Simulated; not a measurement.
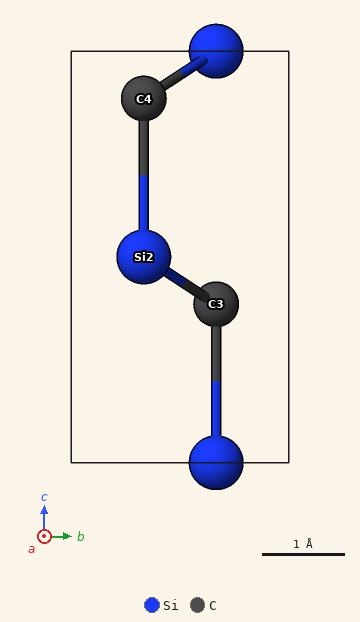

*The structure as given in the input (ball-and-stick view of the cell of the calculation, along the a axis; atoms are numbered from 1 in the order of the input). An atom can appear more than once, as a periodic image.*

Near neighbours in the periodic cell (some may lie outside the picture): Si has 4 C at 1.87 to 1.94 Å; C has 4 Si at 1.87 to 1.94 Å.

**Run report: SiC, geometry relaxation**

- system: SiC (P6₃mc, 4 atoms in the cell)
- method: DFT PBE, scalar-relativistic, plane waves, PAW, PAW set soft_1, no spin polarisation

The structure derives from an entry of the Crystallography Open Database. Figures and captions count atoms from 1; the log counts them from 0 in places.

### The input
```yaml
crystal:
  lattice:
    - [3.0759982064, 0.0, 0.0]
    - [-1.5379991032, 2.6638925888, 0.0]
    - [0.0, 0.0, 5.048]
  atoms:
    - { symbol: Si, position: [0.3333333333, 0.6666666667, 0.0] }
    - { symbol: Si, position: [0.6666666667, 0.3333333333, 0.5] }
    - { symbol: C, position: [0.3333333333, 0.6666666667, 0.385] }
    - { symbol: C, position: [0.6666666667, 0.3333333333, 0.885] }
basis:
  ecutwfc: 420
kpoints:
  mp_grid: { grid: [9, 9, 4] }
hamiltonian:
  xc: pbe
  pseudopotentials: { kind: paw, paw: { folder: soft_1 } }
scf:
  occupations: { method: gaussian, width: 0.1 }
output:
  forces: true
  stress: true
  eigenvalues: true
relax:
  adjacent_minimum: "off"
  f_tol: 0.05
  max_steps: 80
  cell: { stress_tol: 0.5 }
```

Run on 2 threads of AMD EPYC (Zen 5), 32 GiB of memory available, shared host.

Command:
```bash
dft run input.yaml --threads 2 --pin off --max-ram 6144MiB --backend cpu --events-out ev --progress --plain --runs-dir out
```

### Output
```
Engine: dft, x86_64-unknown-linux-gnu
Pseudopotentials: kind: paw
Pseudopotential: Si, paw, valence charge 4, recommended cutoff 420 eV (normal), [file]
Pseudopotential: C, paw, valence charge 4, recommended cutoff 420 eV (normal), [file]
Functional definition: PBE
  parameter kappa = 0.804
  parameter beta = 0.06672455060314922
  exchange = pbe_x(kappa = kappa, mu = beta*pi^2/3)
  correlation = pbe_c(beta = beta)
Crystal: 4 atoms, lattice volume = 41.364 Å³
Basis set: ecut = 420 eV, 785 PW (Γ), exchange–correlation on 48×48×72 points (8 copies of the dense FFT grid, shifted against one another)
Bands: 12, of which v1, the nominal top of the filled ones, is band 8 counted from 1 (7 counted from 0)
Symmetry: 12 space group operations
Space group: P63mc (ITA 186), of the structure as read, at distance tolerance 3.5e-5 Å
k-points: 36 of 324 (time reversal used)
Non-local potential: Si, projectors of the file, l = 0: 2, l = 1: 2, l = 2: 1
Non-local potential: C, projectors of the file, l = 0: 2, l = 1: 2, l = 2: 1
PAW form: soft (Blöchl's): semilocal exchange-correlation on the pseudo side does not see the compensation charge
PAW one-centre angular grid: Si, 110 points (default); XC on 64 Gauss nodes
PAW one-centre angular grid: C, 110 points (default); XC on 64 Gauss nodes
Initial density: superposition of atomic densities (chi_scale 0.1, normalization cell, long waves kept (reshape's long-wave potential 0.00 eV rms))
Initial wavefunctions: pseudopotential atomic-orbital guess
Functional: x = pbe(κ = 0.804, μ = 0.2195149727645171), c = pbe(β = 0.06672455060314922)
SCF iter   1: F=—  HF=-1777.304862 eV  |F-HF|=—  |Δ(HF+E_count)|=         —  Δρ=1.39e-1  dr2=9.76e0  ethr=3.10e-3  ⟨swp⟩=5.2  Hψ=2912  notcnv=0
preconditioner: auto → none  [insulator: Δε(μ)=4.354 eV  Ē_g=12.778 eV  σ=0.100 eV  W_gap=1.00  n_scr=2 (ndim 8)  ℏωp=23.1 eV  f_vac=0.000  D(μ)=0.00/eV (n_scr^D=0)  ε∞_Penn≈4.3]
SCF iter   2: F=—  HF=-1774.423934 eV  |F-HF|=—  |Δ(HF+E_count)|=    2.88e0  Δρ=4.91e-2  dr2=6.12e-1  ethr=3.10e-3  ⟨swp⟩=4.1  Hψ=1434  notcnv=0
SCF iter   3: F=—  HF=-1774.275933 eV  |F-HF|=—  |Δ(HF+E_count)|=   1.48e-1  Δρ=1.97e-2  dr2=8.26e-2  ethr=3.10e-3  ⟨swp⟩=2.5  Hψ=970  notcnv=0
SCF iter   4: F=—  HF=-1774.271721 eV  |F-HF|=—  |Δ(HF+E_count)|=   4.21e-3  Δρ=1.50e-3  dr2=6.97e-4  ethr=5.16e-4  ⟨swp⟩=1.5  Hψ=473  notcnv=0
SCF iter   5: F=—  HF=-1774.271925 eV  |F-HF|=—  |Δ(HF+E_count)|=   2.04e-4  Δρ=2.32e-4  dr2=8.02e-6  ethr=4.35e-6  ⟨swp⟩=2.5  Hψ=724  notcnv=0
SCF iter   6: F=—  HF=-1774.271898 eV  |F-HF|=—  |Δ(HF+E_count)|=   2.69e-5  Δρ=5.93e-5  dr2=9.51e-7  ethr=5.01e-8  ⟨swp⟩=2.0  Hψ=720  notcnv=0
SCF iter   7: F=-1774.271898 eV  HF=-1774.271898 eV  |F-HF|=1.90e-8  |Δ(HF+E_count)|=   3.14e-7  Δρ=1.37e-5  dr2=3.95e-8  ethr=6.25e-10  ⟨swp⟩=3.9  Hψ=2187  notcnv=0
SCF 1 converged in 7 iterations: F = -1774.271898 eV  dr2 = 3.95e-8
  greatest PAW one-centre occupation: 0.648 electrons in one spin orbital (limit 2), on the C atom at site 3 (counted from 0), in its partial waves of l = 0
relax step   1: F+E_penalty+E_count = -1774.27189778 eV  Δ(F+E_penalty+E_count) = +0.000e0 eV  max|allowed force component| = 7.513e-1 eV/Å  Δτ_max = 0.0000 Å  P = +3.696 GPa  Ω = 41.364 Å³  (7 SCF iters, dr2 threshold 1.00e-7 eV, accepted)
Crystal: 4 atoms, lattice volume = 41.715 Å³
Initial density: handed on by an earlier stage of this run
Initial wavefunctions: those handed on with the density
iter 1 solved again at ethr=2.85e-5 eV; its pass at ethr=3.10e-3 eV (dr2=4.57e-3 eV) is discarded
SCF iter   1: F=—  HF=-1774.299067 eV  |F-HF|=—  |Δ(HF+E_count)|=         —  Δρ=3.08e-3  dr2=4.38e-3  ethr=2.85e-5  ⟨swp⟩=1.6  Hψ=2949  notcnv=0
preconditioner: auto → none  [insulator: Δε(μ)=2.358 eV  Ē_g=11.855 eV  σ=0.100 eV  W_gap=1.00  n_scr=2 (ndim 8)  ℏωp=23.0 eV  f_vac=0.000  D(μ)=0.00/eV (n_scr^D=0)  ε∞_Penn≈4.8]
SCF iter   2: F=—  HF=-1774.297737 eV  |F-HF|=—  |Δ(HF+E_count)|=   1.33e-3  Δρ=9.43e-4  dr2=2.83e-4  ethr=2.74e-5  ⟨swp⟩=2.1  Hψ=687  notcnv=0
SCF iter   3: F=—  HF=-1774.297645 eV  |F-HF|=—  |Δ(HF+E_count)|=   9.16e-5  Δρ=3.75e-4  dr2=3.66e-5  ethr=1.77e-6  ⟨swp⟩=2.4  Hψ=702  notcnv=0
SCF iter   4: F=—  HF=-1774.297650 eV  |F-HF|=—  |Δ(HF+E_count)|=   4.82e-6  Δρ=9.91e-5  dr2=1.67e-6  ethr=2.29e-7  ⟨swp⟩=2.2  Hψ=723  notcnv=0
SCF iter   5: F=-1774.297651 eV  HF=-1774.297651 eV  |F-HF|=6.65e-9  |Δ(HF+E_count)|=   9.27e-7  Δρ=6.44e-6  dr2=7.73e-9  ethr=2.50e-9  ⟨swp⟩=6.5  Hψ=2278  notcnv=0
SCF 2 converged in 5 iterations: F = -1774.297651 eV  dr2 = 7.73e-9
  greatest PAW one-centre occupation: 0.647 electrons in one spin orbital (limit 2), on the C atom at site 2 (counted from 0), in its partial waves of l = 0
relax step   2: F+E_penalty+E_count = -1774.29765107 eV  Δ(F+E_penalty+E_count) = -2.575e-2 eV  max|allowed force component| = 4.345e-1 eV/Å  Δτ_max = 0.0124 Å  P = +1.735 GPa  Ω = 41.715 Å³  energy of the carried Pulay correction = -3.111e-4 eV  (5 SCF iters, dr2 threshold 4.00e-7 eV, accepted)
Crystal: 4 atoms, lattice volume = 42.118 Å³
Basis set: ecut = 420 eV, 833 PW (Γ), exchange–correlation on 48×48×72 points (8 copies of the dense FFT grid, shifted against one another)
iter 1 solved again at ethr=7.59e-5 eV; its pass at ethr=3.10e-3 eV (dr2=1.21e-2 eV) is discarded
SCF iter   1: F=—  HF=-1774.316183 eV  |F-HF|=—  |Δ(HF+E_count)|=         —  Δρ=5.60e-3  dr2=1.24e-2  ethr=7.59e-5  ⟨swp⟩=1.0  Hψ=3192  notcnv=0
preconditioner: auto → none  [insulator: Δε(μ)=2.249 eV  Ē_g=11.788 eV  σ=0.100 eV  W_gap=1.00  n_scr=2 (ndim 8)  ℏωp=22.9 eV  f_vac=0.000  D(μ)=0.00/eV (n_scr^D=0)  ε∞_Penn≈4.8]
SCF iter   2: F=—  HF=-1774.311329 eV  |F-HF|=—  |Δ(HF+E_count)|=   4.85e-3  Δρ=1.77e-3  dr2=9.04e-4  ethr=7.59e-5  ⟨swp⟩=2.5  Hψ=697  notcnv=0
SCF iter   3: F=—  HF=-1774.311033 eV  |F-HF|=—  |Δ(HF+E_count)|=   2.96e-4  Δρ=5.40e-4  dr2=9.45e-5  ethr=5.65e-6  ⟨swp⟩=2.2  Hψ=690  notcnv=0
SCF iter   4: F=—  HF=-1774.310956 eV  |F-HF|=—  |Δ(HF+E_count)|=   7.70e-5  Δρ=1.65e-4  dr2=5.18e-6  ethr=5.90e-7  ⟨swp⟩=2.0  Hψ=688  notcnv=0
SCF iter   5: F=-1774.310957 eV  HF=-1774.310957 eV  |F-HF|=3.10e-8  |Δ(HF+E_count)|=   4.70e-7  Δρ=1.52e-5  dr2=5.32e-8  ethr=2.50e-9  ⟨swp⟩=7.0  Hψ=2412  notcnv=0
SCF 3 converged in 5 iterations: F = -1774.310957 eV  dr2 = 5.32e-8
  greatest PAW one-centre occupation: 0.645 electrons in one spin orbital (limit 2), on the C atom at site 3 (counted from 0), in its partial waves of l = 0
relax step   3: F+E_penalty+E_count = -1774.31095656 eV  Δ(F+E_penalty+E_count) = -1.331e-2 eV  max|allowed force component| = 1.267e-1 eV/Å  Δτ_max = 0.0125 Å  P = -0.579 GPa  Ω = 42.118 Å³  energy of the carried Pulay correction = -6.647e-4 eV  (5 SCF iters, dr2 threshold 4.00e-7 eV, accepted)
Crystal: 4 atoms, lattice volume = 42.009 Å³
Basis set: ecut = 420 eV, 809 PW (Γ), exchange–correlation on 48×48×72 points (8 copies of the dense FFT grid, shifted against one another)
iter 1 solved again at ethr=4.56e-6 eV; its pass at ethr=3.10e-3 eV (dr2=7.29e-4 eV) is discarded
SCF iter   1: F=—  HF=-1774.314603 eV  |F-HF|=—  |Δ(HF+E_count)|=         —  Δρ=1.59e-3  dr2=9.53e-4  ethr=4.56e-6  ⟨swp⟩=2.5  Hψ=3020  notcnv=0
preconditioner: auto → none  [insulator: Δε(μ)=2.323 eV  Ē_g=11.821 eV  σ=0.100 eV  W_gap=1.00  n_scr=2 (ndim 8)  ℏωp=22.9 eV  f_vac=0.000  D(μ)=0.00/eV (n_scr^D=0)  ε∞_Penn≈4.8]
SCF iter   2: F=—  HF=-1774.314225 eV  |F-HF|=—  |Δ(HF+E_count)|=   3.78e-4  Δρ=5.32e-4  dr2=7.84e-5  ethr=4.56e-6  ⟨swp⟩=2.1  Hψ=662  notcnv=0
SCF iter   3: F=—  HF=-1774.314139 eV  |F-HF|=—  |Δ(HF+E_count)|=   8.54e-5  Δρ=1.54e-4  dr2=7.67e-6  ethr=4.90e-7  ⟨swp⟩=2.0  Hψ=699  notcnv=0
SCF iter   4: F=-1774.314138 eV  HF=-1774.314138 eV  |F-HF|=5.39e-8  |Δ(HF+E_count)|=   1.70e-6  Δρ=4.61e-5  dr2=3.48e-7  ethr=2.50e-9  ⟨swp⟩=4.7  Hψ=2546  notcnv=0
SCF 4 converged in 4 iterations: F = -1774.314138 eV  dr2 = 3.48e-7
  greatest PAW one-centre occupation: 0.646 electrons in one spin orbital (limit 2), on the C atom at site 3 (counted from 0), in its partial waves of l = 0
relax step   4: F+E_penalty+E_count = -1774.31413774 eV  Δ(F+E_penalty+E_count) = -3.181e-3 eV  max|allowed force component| = 2.822e-3 eV/Å  Δτ_max = 0.0016 Å  P = -0.016 GPa  Ω = 42.009 Å³  energy of the carried Pulay correction = -5.690e-4 eV  (4 SCF iters, dr2 threshold 4.00e-7 eV, accepted)
Initial wavefunctions: pseudopotential atomic-orbital guess (no wavefunctions were taken with the density)
iter 1 solved again at ethr=6.85e-8 eV; its pass at ethr=3.10e-3 eV (dr2=1.10e-5 eV) is discarded
SCF iter   1: F=—  HF=-1774.314809 eV  |F-HF|=—  |Δ(HF+E_count)|=         —  Δρ=6.13e-5  dr2=3.86e-7  ethr=6.85e-8  ⟨swp⟩=3.7  Hψ=4513  notcnv=0
preconditioner: auto → none  [insulator: Δε(μ)=2.304 eV  Ē_g=11.818 eV  σ=0.100 eV  W_gap=1.00  n_scr=2 (ndim 8)  ℏωp=22.9 eV  f_vac=0.000  D(μ)=0.00/eV (n_scr^D=0)  ε∞_Penn≈4.8]
SCF iter   2: F=—  HF=-1774.314757 eV  |F-HF|=—  |Δ(HF+E_count)|=   5.18e-5  Δρ=3.12e-5  dr2=9.86e-8  ethr=2.41e-9  ⟨swp⟩=2.6  Hψ=700  notcnv=0
SCF iter   3: F=—  HF=-1774.314758 eV  |F-HF|=—  |Δ(HF+E_count)|=   2.95e-7  Δρ=3.61e-6  dr2=5.67e-9  ethr=6.16e-10  ⟨swp⟩=2.6  Hψ=723  notcnv=0
SCF iter   4: F=-1774.314758 eV  HF=-1774.314758 eV  |F-HF|=5.46e-12  |Δ(HF+E_count)|=   1.41e-9  Δρ=1.04e-6  dr2=2.41e-10  ethr=2.50e-11  ⟨swp⟩=5.5  Hψ=1862  notcnv=0
SCF 5 converged in 4 iterations: F = -1774.314758 eV  dr2 = 2.41e-10
relax step   5: F+E_penalty+E_count = -1774.31475777 eV  Δ(F+E_penalty+E_count) = -6.200e-4 eV  max|allowed force component| = 2.914e-3 eV/Å  Δτ_max = 0.0000 Å  P = +0.009 GPa  Ω = 42.009 Å³  stress off target by 1.05e-1 GPa  SCF on the basis re-selected at this cell (its energy is not comparable with the rows above)  (4 SCF iters)
```

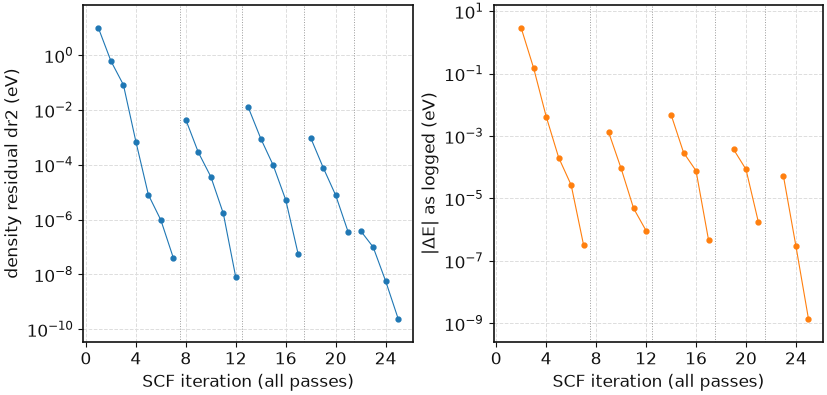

*Convergence of the self-consistent field: density residual dr2 and size of the energy change against the SCF iteration. The dotted lines part the SCF passes of the relaxation: geometry steps, rejected trials and re-solves on a re-selected basis.*

The 5 passes take 4 to 7 iterations each, 25 in all.

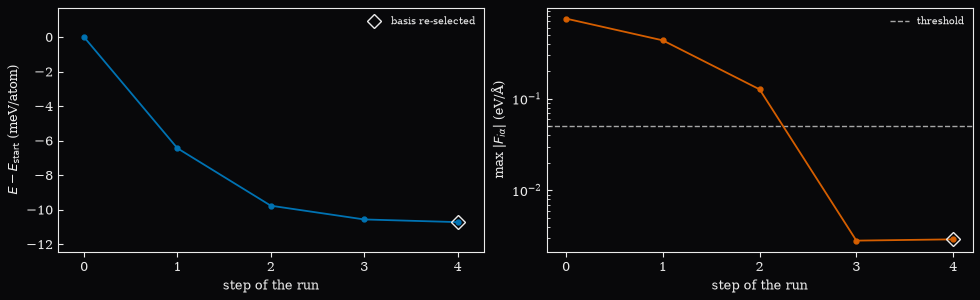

*Progress of the relaxation, step by step (the first geometry is step 0 here and step 1 in the log).*

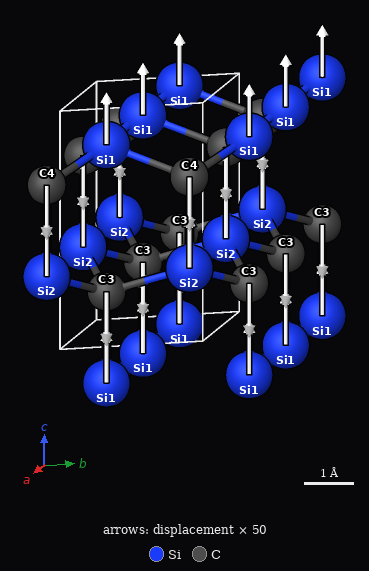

*The starting structure with the displacements (without the part carried along by the change of the cell) as white arrows, magnified 50 times (ball-and-stick view of the cell of the calculation, repeated 3 × 2 × 1, seen slightly off an axis).*

The largest moves relative to the cell, 0.023 Å, are those of Si1, Si2, C3 and C4. By element the largest moves are Si 0.023 Å, C 0.023 Å. Cell: a = b 3.076 → 3.092 Å (+0.5 %), c 5.048 → 5.075 Å (+0.5 %). Volume +1.6 %. Distances before and after: Si1–C3 1.943 → 1.907 Å, Si1–C4 1.868 → 1.893 Å. The space group stays P6_3mc (No. 186). Over 3 geometry steps the energy falls by 10.6 meV per atom. The largest force component goes from 0.75 to 0.0029 eV/Å. The pressure goes from 3.70 to 0.01 GPa. A last SCF at the same geometry on a re-selected plane-wave basis shifts the energy by −0.2 meV per atom. (Atoms are counted from 1 in the order of the input.)

```
basis re-selected at this cell: Δ(F+E_penalty+E_count) = -6.200e-4 eV, ΔP = +0.025 GPa vs the last step (what re-selecting the basis moved, of the pressure what is left beyond the Pulay correction that the steps carried, after the strain that the cell walked since its last selection, with what the two solves' SCF thresholds leave and, on support functions, any second-order correction that the steps lacked; it is no measure of the basis error at this ecutwfc). This SCF's stress stands 1.05e-1 GPa from its target on what of the cell is left free (relax.cell.stress_tol is 5.00e-1 GPa) and its largest allowed force component is 2.91e-3 eV/Å (relax.f_tol is 5.00e-2 eV/Å): within both
SCF converged after 4 iterations
Free energy (F): -1774.314758 eV
Harris-Foulkes:  -1774.314758 eV  (|F-HF|=5.46e-12)
Internal energy: -1774.314758 eV  (E = F + TS)
E sigma→0 (E₀):  -1774.314758 eV
Fermi energy:    10.590907 eV
--- Per-component energies (eV) ---
  E_band       = 55.062738
  E_kinetic    = 265.259254
  E_local      = -194.507845  (includes V_loc(G=0)·N_el)
  E_nonlocal   = 89.968012
  E_hartree    = 64.875082
  E_xc         = -210.869382
  E_vxc        = -216.786393  (∫ρ·V_xc dr)
  E_paw        = -1223.128578  (= ΣΔE_a)
  E_vpaw       = -18.620696  (= ΣTr[D̂ρ^β])
  E_aug_tail   = 0.000106  (compensation charges beyond the density's cutoff)
  E_ewald      = -565.911407
  E_smearing   = -0.000000  (= −TS)
  E_closure    = 0.000000  (closes the sum)
  Σ components = -1774.314758   (vs F -1774.314758, Δ=0.00e0)
--- Forces (eV/Å), atoms counted from 1 ---
  atom   1  Si     0.00000000     0.00000000    -0.00291422
  atom   2  Si     0.00000000    -0.00000000    -0.00291422
  atom   3  C      0.00000000     0.00000000     0.00291402
  atom   4  C     -0.00000000    -0.00000000     0.00291402
  max |Σ_I F_I| component: 3.95e-7 eV/Å
--- Stress (GPa, compression-positive) ---
        0.066473      -0.000000       0.000000
        0.000000       0.066473       0.000000
        0.000000       0.000000      -0.105041
  P = ⅓ Tr σ = 0.0093 GPa (0.093 kbar)
--- Band table (eV; the first three rows and the last of 36) ---
  k-point 0: bands = ["-6.0115", "-2.5039", "0.8228", "8.1301", "8.1301", "9.3257", "9.4386", "9.4386", "14.1102", "15.4560", "16.0162", "16.0162"]
  k-point 1: bands = ["-5.7110", "-3.4989", "2.3060", "7.8279", "8.2965", "8.2965", "9.2180", "9.2180", "14.3906", "16.1432", "16.1432", "16.2982"]
  k-point 2: bands = ["-4.8325", "-4.8325", "5.0238", "5.0238", "8.7305", "8.7305", "8.7305", "8.7305", "15.1966", "15.1966", "16.7063", "16.7063"]
  k-point 35: bands = ["-1.2914", "-1.2914", "1.7343", "1.7343", "3.8749", "3.8749", "7.7074", "7.7074", "14.4297", "14.4297", "15.4257", "15.4257"]
--- Relaxed structure (4 steps of the walk, 4 accepted, 1 SCFs on fresh bases) ---
  F+E_penalty+E_count = -1774.31475777 eV   max|allowed force component| = 2.914e-3 eV/Å   (the final SCF, on the basis selected at the relaxed cell)
  cell:  # Å, volume = 42.0086 Å³
    - [3.0915302467834147, -2.874004802197612e-19, -5.950929485473657e-19]
    - [-1.5457651233917074, 2.677343730282412, 2.9754647427368206e-19]
    - [-9.766030415693208e-19, -3.4202464203219394e-33, 5.07528922201893]
  atoms:
    - { symbol: Si, position: [0.33333333333333326, 0.6666666666666665, 0.0046073613054621095] }
    - { symbol: Si, position: [0.6666666666666666, 0.33333333333333326, 0.5046073613054621] }
    - { symbol: C, position: [0.33333333333333326, 0.6666666666666665, 0.38039263869453793] }
    - { symbol: C, position: [0.6666666666666666, 0.33333333333333326, 0.8803926386945381] }
```

### Trajectory as extended XYZ (Å, eV, eV/Å), 5 frames, from step=1 to step=5
```
4
Lattice="3.0760 0.0000 0.0000 -1.5380 2.6639 0.0000 0.0000 0.0000 5.0480" Properties=species:S:1:pos:R:3:forces:R:3 step=1 energy=-1774.27190 pressure_GPa=3.70
Si    0.0000    1.7759    0.0000    0.0000   0.0000   0.7513
Si    1.5380    0.8880    2.5240    0.0000   0.0000   0.7513
C     0.0000    1.7759    1.9435    0.0000   0.0000  -0.7512
C     1.5380    0.8880    4.4675    0.0000   0.0000  -0.7512
4
Lattice="3.0753 0.0000 0.0000 -1.5376 2.6633 0.0000 0.0000 0.0000 5.0933" Properties=species:S:1:pos:R:3:forces:R:3 step=2 energy=-1774.29765 pressure_GPa=1.74
Si    0.0000    1.7755    0.0125    0.0000   0.0000   0.4344
Si    1.5376    0.8878    2.5591    0.0000   0.0000   0.4344
C     0.0000    1.7755    1.9484    0.0000   0.0000  -0.4345
C     1.5376    0.8878    4.4951    0.0000   0.0000  -0.4345
4
Lattice="3.1017 0.0000 0.0000 -1.5508 2.6861 0.0000 0.0000 0.0000 5.0553" Properties=species:S:1:pos:R:3:forces:R:3 step=3 energy=-1774.31096 pressure_GPa=-0.58
Si    0.0000    1.7907    0.0249    0.0000   0.0000  -0.1267
Si    1.5508    0.8954    2.5526    0.0000   0.0000  -0.1267
C     0.0000    1.7907    1.9214    0.0000   0.0000   0.1267
C     1.5508    0.8954    4.4491    0.0000   0.0000   0.1267
4
Lattice="3.0915 0.0000 0.0000 -1.5458 2.6773 0.0000 0.0000 0.0000 5.0753" Properties=species:S:1:pos:R:3:forces:R:3 step=4 energy=-1774.31414 pressure_GPa=-0.02
Si    0.0000    1.7849    0.0234    0.0000   0.0000  -0.0030
Si    1.5458    0.8924    2.5610    0.0000   0.0000  -0.0030
C     0.0000    1.7849    1.9306    0.0000   0.0000   0.0027
C     1.5458    0.8924    4.4682    0.0000   0.0000   0.0027
4
Lattice="3.0915 0.0000 0.0000 -1.5458 2.6773 0.0000 0.0000 0.0000 5.0753" Properties=species:S:1:pos:R:3:forces:R:3 step=5 energy=-1774.31476 pressure_GPa=0.01
Si    0.0000    1.7849    0.0234    0.0000   0.0000  -0.0029
Si    1.5458    0.8924    2.5610    0.0000   0.0000  -0.0029
C     0.0000    1.7849    1.9306    0.0000   0.0000   0.0029
C     1.5458    0.8924    4.4682    0.0000   0.0000   0.0029
```

### Key numbers

| quantity | value |
| --- | --- |
| outcome | converged |
| space group (tolerance 0.01 Å) | P6₃mc (186) |
| electrons treated | 16 |
| free energy | −1774.3148 eV |
| Fermi energy | 10.591 eV |
| gap on the k-point mesh | 2.30 eV |
| pressure | 0.01 GPa |
| final volume | 42.01 Å³ |
| largest force (length of the vector) at the end | 0.003 eV/Å |
| final cell | a = 3.092 Å, b = 3.092 Å, c = 5.075 Å, α = 90.00°, β = 90.00°, γ = 120.00° |
| wall time | 1.9 s (CPU time 3.6 s) |
| peak memory | 0.38 GiB |
